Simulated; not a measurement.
# Phonon branches of Ca

Ca (space group P6₃/mmc, No. 194), a = 3.848 Å and c = 6.355 Å. The plot shows phonons computed with PBEsol from force constants that density-functional perturbation theory gave on 3 × 3 × 2 wavevectors (a plane-wave cutoff of 420 eV and 12 × 12 × 8 k-points), at the computed lattice constants.

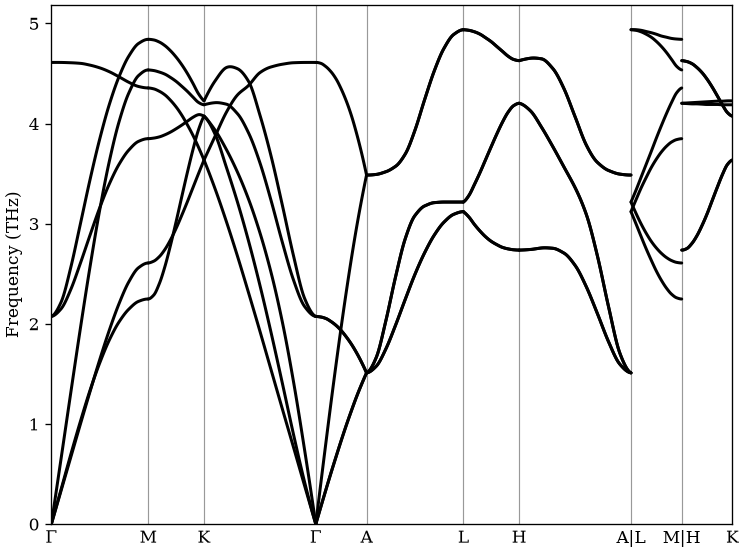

With two atoms in the primitive cell there are six branches, three of them acoustic. Next to Γ, towards M, the slopes of the three acoustic branches are 2.2, 2.3 and 4.3 km/s; these are the speeds of sound in that direction. Along Γ–A, for example, the two lowest branches coincide: they are the transverse acoustic pair, which reaches 1.51 THz at A.

```
point                   frequencies (THz)
    Γ          0.00 (3×), 2.07 (2×), 4.61
    M  2.25, 2.61, 3.85, 4.36, 4.54, 4.84
    K    3.64 (2×), 4.07 (2×), 4.19, 4.23
    A                1.51 (4×), 3.49 (2×)
    L     3.12 (2×), 3.22 (2×), 4.94 (2×)
    H     2.74 (2×), 4.20 (2×), 4.63 (2×)
```

This is not the usual form of Ca, which has the space group Fm3̄m.

Cost of the run (DFPT phonons, PBEsol, Ca, 2 atoms, k-mesh 12×12×8, cutoff 420 eV, q-mesh 3×3×2): 1.7 min of wall time on 4 threads of Arm Neoverse V2, shared host.
